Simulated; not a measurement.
# EuNbO3: which magnetic order is lowest, part 2 of 2

A self-consistent run ends on one state, which hangs on the start. Several orders of EuNbO3 are therefore started and their energies compared.

Plane-wave spin-polarised DFT; first run at PBEsol with U = 6 eV on Eu f; each input names its own settings.

So far. Step 2 (Run 1 (ferro +)): The run ends ferromagnetic, with moments up to 6.87 μB. Step 3 (Order 2, typed as antiferro q=(1/2,1/2,1/2) +−): The run ends antiferromagnetic, with moments up to 6.87 μB, 0.588 meV an atom above the first run in free energy.

The database entry behind the starting cell lists a temperature of 500 K, so it need not match the best structure at ambient conditions.

## 4. Start 3: antiferro q=(0,1/2,1/2) +−

Level of this step: PBEsol with U = 6 eV on Eu f; plane-wave spin-polarised DFT, collinear, default PAW files, self-consistent single point.

A self-consistent run from these starting moments shows which magnetic state they lead to.

The cell is doubled to 10 atoms to hold this order.

This run holds the same structure in another cell (a 8.055 → 4.028 Å, b 5.696 → 8.055 Å, α 60.0 → 45.0°, β 45.0 → 90.0°, γ 45.0 → 90.0°).

input.yaml

```yaml
crystal:
  lattice:
    - [4.02753, 0.0, 0.0]
    - [0.0, 8.05506, 0.0]
    - [0.0, 4.02753, 4.02753]
  atoms:
    - { symbol: Eu, position: [0.5, 0.0, 0.5], spin: 7.0 }
    - { symbol: Eu, position: [0.5, 0.5, 0.5], spin: -7.0 }
    - { symbol: Nb, position: [0.0, 0.0, 0.0] }
    - { symbol: Nb, position: [0.0, 0.5, 0.0] }
    - { symbol: O, position: [0.5, 0.0, 0.0] }
    - { symbol: O, position: [0.5, 0.5, 0.0] }
    - { symbol: O, position: [0.0, 0.25, 0.0] }
    - { symbol: O, position: [0.0, 0.75, 0.0] }
    - { symbol: O, position: [0.0, 0.75, 0.5] }
    - { symbol: O, position: [0.0, 0.25, 0.5] }
magnetization:
  spin_polarized: true
kpoints:
  mp_grid: { grid: [6, 3, 6] }
hamiltonian:
  xc: pbesol
  hubbard:
    sites: [{ species: Eu, l: f, u_eff: 6.0 }]
    projectors: ortho-atomic
scf:
  occupations: { method: fermi_dirac, width: 0.02 }
  lower_state_search: "off"
checkpoint:
  write: ground.run
  compress: false
  write_wavefunctions: false
  write_every: 100000
```

The run is started by

```sh
$ dft run input.yaml --threads 4 --pin off --max-ram 8192MiB --backend cpu --events-out ev --progress --plain --runs-dir out
```

Numbers of over 12 decimals in the logs are rounded to 6 here.

What it wrote:

```text
[...]
Crystal: 10 atoms, lattice volume = 130.661 Å³
Basis set: ecut = 420 eV, 2569 PW (Γ)
Bands: 66, of which v1, the nominal top of the filled ones, is band 48 counted from 1 (47 counted from 0)
Symmetry: 16 space group operations
[...]
k-points: 24 of 108
[...]
Starting moments: Σ|m| = 14 μB on 2 of 10 sites
[...]
Free energy (F): -29697.693651 eV
[...]
Internal energy: -29697.687947 eV  (E = F + TS)
E sigma→0 (E₀):  -29697.690799 eV
Entropy (-TS):   -0.005704 eV (-0.570 meV/atom)
Fermi energy:    14.780178 eV
[...]
Occupation matrices written to <dir>
[key lines of the parts left out:]
SCF converged after 13 iterations
Magnetization: 0.0000 μB (48.0000 up, 48.0000 down)
```

Wall time 5.5 s (4 threads of Arm Neoverse V1, shared host); peak memory 0.78 GiB; 21 s of CPU time.

Site moment by atom:

```
atom  site moment (μB)
 Eu1              6.87
 Eu2             -6.87
 Nb3              0.00
 Nb4              0.00
  O5              0.00
  O6              0.00
  O7              0.00
  O8              0.00
  O9              0.00
 O10              0.00
```

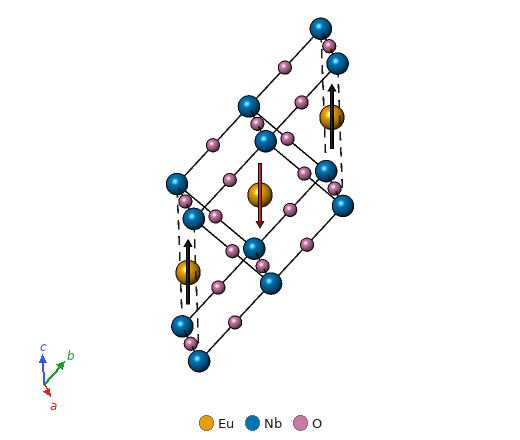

Site moment as arrows, the longest 6.87 μB. Up and down stand for the sign. Arrows give size and sign along the axis of quantisation, drawn up and down the page. The two directions have two colours. Some periodic images of atoms are drawn too.

The run ends antiferromagnetic, with moments up to 6.87 μB, 0.490 meV an atom above the first run in free energy.

## 5. Run 4 (antiferro q=(0,0,1/2) +−)

A self-consistent run from these starting moments shows which magnetic state they lead to.

This order needs a doubled cell of 10 atoms.

This run holds the same structure in another cell (b 8.055 → 4.028 Å, c 5.696 → 8.055 Å, α 45.0 → 90.0°).

input.yaml, the sections that differ from step 4:

```yaml
crystal:
  lattice:
    - [4.02753, 0.0, 0.0]
    - [0.0, 4.02753, 0.0]
    - [0.0, 0.0, 8.05506]
  atoms:
    - { symbol: Eu, position: [0.5, 0.5, 0.25], spin: 7.0 }
    - { symbol: Eu, position: [0.5, 0.5, 0.75], spin: -7.0 }
    - { symbol: Nb, position: [0.0, 0.0, 0.0] }
    - { symbol: Nb, position: [0.0, 0.0, 0.5] }
    - { symbol: O, position: [0.5, 0.0, 0.0] }
    - { symbol: O, position: [0.5, 0.0, 0.5] }
    - { symbol: O, position: [0.0, 0.5, 0.0] }
    - { symbol: O, position: [0.0, 0.5, 0.5] }
    - { symbol: O, position: [0.0, 0.0, 0.25] }
    - { symbol: O, position: [0.0, 0.0, 0.75] }
kpoints:
  mp_grid: { grid: [6, 6, 3] }
# magnetization, hamiltonian, scf, checkpoint: as in step 4
```

What it wrote:

```text
[...]
Crystal: 10 atoms, lattice volume = 130.661 Å³
Basis set: ecut = 420 eV, 2587 PW (Γ)
Bands: 66, of which v1, the nominal top of the filled ones, is band 48 counted from 1 (47 counted from 0)
Symmetry: 16 space group operations
[...]
k-points: 20 of 108
[...]
Starting moments: Σ|m| = 14 μB on 2 of 10 sites
[...]
Free energy (F): -29697.694677 eV
[...]
Internal energy: -29697.689121 eV  (E = F + TS)
E sigma→0 (E₀):  -29697.691899 eV
Entropy (-TS):   -0.005555 eV (-0.556 meV/atom)
Fermi energy:    14.777194 eV
[...]
Occupation matrices written to <dir>
[key lines of the parts left out:]
SCF converged after 15 iterations
Magnetization: 0.0000 μB (48.0000 up, 48.0000 down)
```

Run time: 6.2 s. Hardware: 4 threads; peak memory 0.75 GiB.

The run ends antiferromagnetic, with moments up to 6.87 μB, 0.387 meV an atom above the first run in free energy.

## 6. The states side by side

Lowest of the starts tried; no proof of the ground state. Ranking, by row:

```
                 typed order        final state  order kept  energy over the lowest (meV an atom)  energy (meV a magnetic atom)  largest moment (μB)  net moment (μB a cell)  atoms
                     ferro +      ferromagnetic         yes                                     0                             0                6.874                   7.085      5
    antiferro q=(0,0,1/2) +-  antiferromagnetic         yes                                 0.387                         1.937                6.869                       0     10
  antiferro q=(0,1/2,1/2) +-  antiferromagnetic         yes                                  0.49                          2.45                6.869                       0     10
antiferro q=(1/2,1/2,1/2) +-  antiferromagnetic         yes                                 0.588                         2.941                6.869                       0     10
```

## 7. Against a Heisenberg model

Couplings from a run on the lowest state (constrained moments), for some of the shells:

```
 pair  distance (Å)  mean J (meV)  range within the shell (meV)
Eu–Eu          4.03         0.211                             0
Eu–Eu          5.70        0.0550                             0
Eu–Eu          6.98        0.0394                             0
Eu–Eu          8.06       -0.0602                             0
Eu–Eu          9.01       0.00938                             0
```

With E = −Σ J e·e over ordered pairs, summed pair by pair out to 9.87 Å, the orders cost (meV a magnetic atom):

```
                 typed order  self-consistent  from the couplings
                     ferro +              0.0                 0.0
    antiferro q=(0,0,1/2) +-              1.9                 2.6
  antiferro q=(0,1/2,1/2) +-              2.4                 2.9
antiferro q=(1/2,1/2,1/2) +-              2.9                 3.6
```

## 8. Results

| Item | Value |
| --- | --- |
| lowest state found | ferromagnetic (typed ferro +) |
| largest site moment in that state | 6.87 μB |
| net moment a cell in that state | 7.09 μB |
| next state | antiferromagnetic, 1.94 meV a magnetic atom higher |

Of the runs that finished, the ferromagnetic state from the start «ferro +» lies lowest, with moments up to 6.87 μB, 1.9 meV a magnetic atom below the next, an antiferromagnetic state. The two lowest states lie so close that the mesh, the functional or spin–orbit coupling could swap them. The moments on Eu change by no more than 1 % between the orders, so they keep their size. The couplings rank the orders as the self-consistent runs do; the largest miss is 0.671 meV, on an order at 2.94 meV.

**Limits.** Only free energies at a smearing of 0.02 eV are compared; with states at the Fermi level the differences shift at zero width. Only the starts of this study were tried, which is no proof of the ground state: further patterns and wavevectors are not in the ranking. The cell is a database entry; whether it is the phase that this substance takes at low temperature was not checked, so the results belong to this structure alone. The program's own search for lower states was off in the run that this rests on. The 4f shell is half filled, so it carries no orbital moment to first order.

[Logs and program files are shortened in this print: banners, set-up blocks, solver, clock and traceback lines can be left out without a mark of their own.]

[Logs are printed without paths, hosts, clocks, repeated set-up lines and the standing remarks that a program may print on its own settings, such as how far it seeks lower states.]

[Hosts, paths, dates, database ids (printed as entryN), source tags and the programs' standing remarks are cut or masked in the printed files.]

[Where a cell is said to come from a database of computed structures, the database is the Materials Project.]
